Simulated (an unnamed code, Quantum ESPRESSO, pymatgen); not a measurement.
# Which functional reproduces the cell of Si3N4?, part 2 of 2

A determination of Si3N4 (doi:10.1016/0272-8842(95)95885-L, 1995; from the Crystallography Open Database) has the symmetry P6_3/m by its coordinates and, in the standard setting, a = 7.6093 Å, c = 2.9079 Å; the temperature isn't stated. Of 1 other database entry left by a screen for date, conditions and known doubts (one for each paper, copies merged, outliers from papers on other subjects dropped), 1 agrees within 0.3 % on the edges; its volume differs by +0.3 %. The database also has entries of this formula in P31c, P6_3 and Fd-3m, which weren't examined. The runs start from another database entry of the same phase, not among these (a = 7.6044 Å, c = 2.9063 Å). The calculations give a static lattice, without the thermal and zero-point expansion that the measured cell holds, so a cell somewhat smaller than measured can be the better one. How near does each level of theory come, and at what cost?

Plane-wave DFT relaxations.

So far, conv a (Å): step 2 (PBE, the base run) 7.66; step 3 (LDA) 7.57.

## (4) PBE (QE, SSSP)

Level of this step: DFT, PBE, plane waves, SSSP 1.3 efficiency potentials, scalar-relativistic, no spin, cell and ions relaxed at zero pressure, no thermal or zero-point expansion (Quantum ESPRESSO).

PBE is run once more in Quantum ESPRESSO, as an independent check.

Input file pw.in:

```
&control
  calculation = 'vc-relax'
  pseudo_dir = './'
  outdir = './tmp'
  disk_io = 'none'
  tstress = .true.
  tprnfor = .true.
  forc_conv_thr = 3.89e-04
  etot_conv_thr = 1.0e-4
  nstep = 60
/
&system
  ibrav = 0
  nat = 14
  ntyp = 2
  ecutwfc = 50
  ecutrho = 400
  occupations = 'smearing'
  smearing = 'fd'
  degauss = 0.00367
/
&electrons
  conv_thr = 7.0e-08
  mixing_beta = 0.4
  electron_maxstep = 120
/
&ions
/
&cell
  press_conv_thr = 0.15
/
ATOMIC_SPECIES
  Si 28.085 Si.pbe-n-rrkjus_psl.1.0.0.UPF
  N 14.007 N.pbe-n-radius_5.UPF
CELL_PARAMETERS angstrom
  7.60440000 0.00000000 0.00000000
  -3.80220000 6.58560358 0.00000000
  0.00000000 0.00000000 2.90630000
ATOMIC_POSITIONS crystal
  Si 0.76847700 0.17455700 0.25000000
  Si 0.59392000 0.76847700 0.75000000
  Si 0.82544300 0.59392000 0.25000000
  Si 0.23152300 0.82544300 0.75000000
  Si 0.40608000 0.23152300 0.25000000
  Si 0.17455700 0.40608000 0.75000000
  N 0.03050000 0.33024000 0.25000000
  N 0.70026000 0.03050000 0.75000000
  N 0.66976000 0.70026000 0.25000000
  N 0.96950000 0.66976000 0.75000000
  N 0.29974000 0.96950000 0.25000000
  N 0.33024000 0.29974000 0.75000000
  N 0.66666667 0.33333333 0.25000000
  N 0.33333333 0.66666667 0.75000000
K_POINTS automatic
  4 4 9 0 0 0
```

The run is started by

```bash
$ OMP_NUM_THREADS=1 mpirun -n 4 pw.x -nk 4 -in pw.in > pw.x.log
```

Numbers of over 12 decimals in the logs are rounded to 6 here.

What it wrote:

```text
Program PWSCF v.7.5 starts

     This program is part of the open-source Quantum ESPRESSO suite
     for quantum simulation of materials; please cite
         "P. Giannozzi et al., J. Phys.:Condens. Matter 21 395502 (2009);
         "P. Giannozzi et al., J. Phys.:Condens. Matter 29 465901 (2017);
         "P. Giannozzi et al., J. Chem. Phys. 152 154105 (2020);
          URL
     in publications or presentations arising from this work. More details at

[...]
-0.00000000  -0.00000061  -0.00000000           -0.00       -0.09       -0.00
   0.00000000   0.00000000  -0.00000204            0.00        0.00       -0.30

     Message from routine punch:
     Nothing written, as per user request (disk_io='none')

     [... timings left out ...]
=------------------------------------------------------------------------------=
   JOB DONE.
=------------------------------------------------------------------------------=
[key lines of the parts left out:]
!    total energy              =    -231.15513038 Ry
the Fermi energy is     9.3366 ev
convergence has been achieved in  18 iterations
```

Conventional cell: a = 7.6631 Å (+0.71 %), c = 2.9265 Å (+0.64 %); volume 10.631 Å³ an atom.

PBE (QE, SSSP): volume error +2.1 %, against +2.1 % for PBE; the edges move by 0.01 % at most.

## (5) PBEsol-D3(BJ)

PBEsol-D3(BJ) changes the functional and adds a dispersion term at once.

Input file input.yaml:

```yaml
crystal:
  lattice:
    - [7.6044, 0.0, 0.0]
    - [-3.8022, 6.5856035805, 0.0]
    - [0.0, 0.0, 2.9063]
  atoms:
    - { symbol: Si, position: [0.768477, 0.174557, 0.25] }
    - { symbol: Si, position: [0.59392, 0.768477, 0.75] }
    - { symbol: Si, position: [0.825443, 0.59392, 0.25] }
    - { symbol: Si, position: [0.231523, 0.825443, 0.75] }
    - { symbol: Si, position: [0.40608, 0.231523, 0.25] }
    - { symbol: Si, position: [0.174557, 0.40608, 0.75] }
    - { symbol: "N", position: [0.0305, 0.33024, 0.25] }
    - { symbol: "N", position: [0.70026, 0.0305, 0.75] }
    - { symbol: "N", position: [0.66976, 0.70026, 0.25] }
    - { symbol: "N", position: [0.9695, 0.66976, 0.75] }
    - { symbol: "N", position: [0.29974, 0.9695, 0.25] }
    - { symbol: "N", position: [0.33024, 0.29974, 0.75] }
    - { symbol: "N", position: [0.6666666667, 0.3333333333, 0.25] }
    - { symbol: "N", position: [0.3333333333, 0.6666666667, 0.75] }
kpoints:
  mp_grid: { grid: [4, 4, 9] }
scf:
  occupations: { method: fermi_dirac, width: 0.05 }
hamiltonian:
  xc: pbesol
  pseudopotentials: { kind: paw, paw: { folder: soft_1 }, xc_functional: pbe }
  dispersion: d3bj
relax:
  f_tol: 0.01
  max_steps: 60
  cell: { stress_tol: 0.02 }
output:
  forces: true
  stress: true
```

The run is started by

```bash
$ dft run input.yaml --threads 4 --pin off --max-ram 8192MiB --backend cpu --events-out ev --progress --plain --runs-dir out
```

What it wrote:

```text
[...]
Crystal: 14 atoms, lattice volume = 145.546 Å³
Basis set: ecut = 420 eV, 2823 PW (Γ), exchange–correlation on 108×108×40 points (8 copies of the dense FFT grid, shifted against one another)
Bands: 46, of which v1, the nominal top of the filled ones, is band 32 counted from 1 (31 counted from 0)
Symmetry: 12 space group operations
[...]
k-points: 20 of 144
[...]
- { symbol: N, position: [0.028921, 0.329786, 0.250000] }
    - { symbol: N, position: [0.699135, 0.028921, 0.750000] }
    - { symbol: N, position: [0.670214, 0.699135, 0.250000] }
    - { symbol: N, position: [0.971079, 0.670214, 0.750000] }
    - { symbol: N, position: [0.300865, 0.971079, 0.250000] }
    - { symbol: N, position: [0.329786, 0.300865, 0.750000] }
    - { symbol: N, position: [0.666667, 0.333333, 0.250000] }
    - { symbol: N, position: [0.333333, 0.666667, 0.750000] }
[key lines of the parts left out:]
SCF converged after 5 iterations
Free energy (F): -6776.625965 eV
Fermi energy:    10.401419 eV
P = ⅓ Tr σ = -0.0004 GPa (-0.004 kbar)
```

Elapsed: 13 s, on 4 threads; peak memory 0.53 GiB.

Conventional cell: a = 7.5909 Å (-0.24 %), c = 2.8992 Å (-0.30 %); volume 10.334 Å³ an atom.

PBEsol-D3(BJ): volume error -0.8 %, against +2.1 % for PBE; the edges move by 0.94 % at most.

## (6) All runs together

| run | Δa (%) | Δc (%) | c/a | ΔV (%) | largest atom shift from the start (Å) | wall time |
| --- | --- | --- | --- | --- | --- | --- |
| PBE | +0.71 | +0.63 | 0.3819 | +2.1 | 0.004 | 14 s |
| LDA | -0.47 | -0.57 | 0.3818 | -1.5 | 0.007 | 12 s |
| PBE (QE, SSSP) | +0.71 | +0.64 | 0.3819 | +2.1 | 0.003 | – |
| PBEsol-D3(BJ) | -0.24 | -0.30 | 0.3819 | -0.8 | 0.012 | 13 s |

The measured c/a is 0.3822. Shifts are changes of fractional coordinates times the final cell. The unnamed code times are on 4 threads of Arm Neoverse V2, shared host.

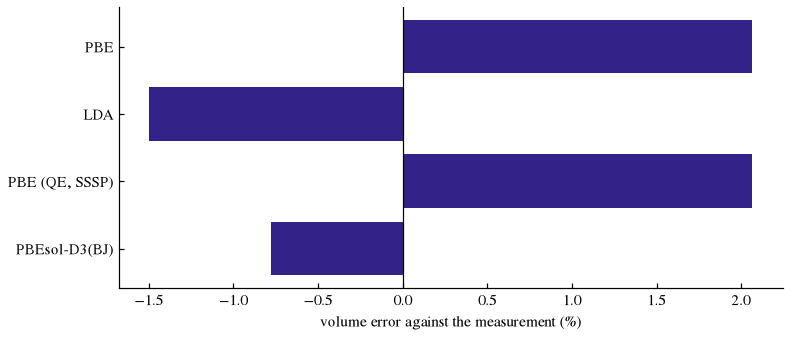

Volume error of each run; bars to the left are cells smaller than measured.

## (7) Outcome

```
measured volume                            : 10.415 Å³ an atom
range over the levels shown, base settings : -1.5 to +2.1 %
a, PBEsol-D3(BJ)                           : 7.5909 Å (measured 7.6093 Å)
c, PBEsol-D3(BJ)                           : 2.8992 Å (measured 2.9079 Å)
```

In words: Among the levels shown here at base settings, second runs of a level in another program or with other potentials apart, nearest the measured volume is PBEsol-D3(BJ) (-0.8 %) and furthest PBE (+2.1 %). Thermal and zero-point motion add to the measured volume, from a few tenths of a percent in stiff or open networks to a few percent in soft salts, soft metals and crystals of the lightest elements, and a static lattice lacks it, so the fair target lies somewhat below the measured value, by an amount that wasn't calculated. The other entries differ from the reference by up to 0.3 % in volume. The order among levels that lie close together is therefore not settled, and convergence was looked at for the base level at most. LDA and PBE bracket the measured volume, as they mostly do. PBE (QE, SSSP) lands 0.0 points from the PBE run in the unnamed code; its own cutoff and mesh weren't tested. No denser mesh or higher cutoff was run at the base level, so convergence in that isn't shown. Among the unnamed-code levels shown, wall times run from 12 s (LDA) to 14 s (PBE); they depend on the number of relaxation steps and on a shared host as well as on the functional. The series held 1 more run that this account leaves out. Their results may lie outside the ranges given here.

[Logs are printed without paths, hosts, clocks, repeated set-up lines and the standing remarks that a program may print on its own settings, such as how far it seeks lower states.]

[Hosts, paths, dates, database ids (printed as entryN), source tags and the programs' standing remarks are cut or masked in the printed files.]

[Quantum ESPRESSO's closing line is left out.]
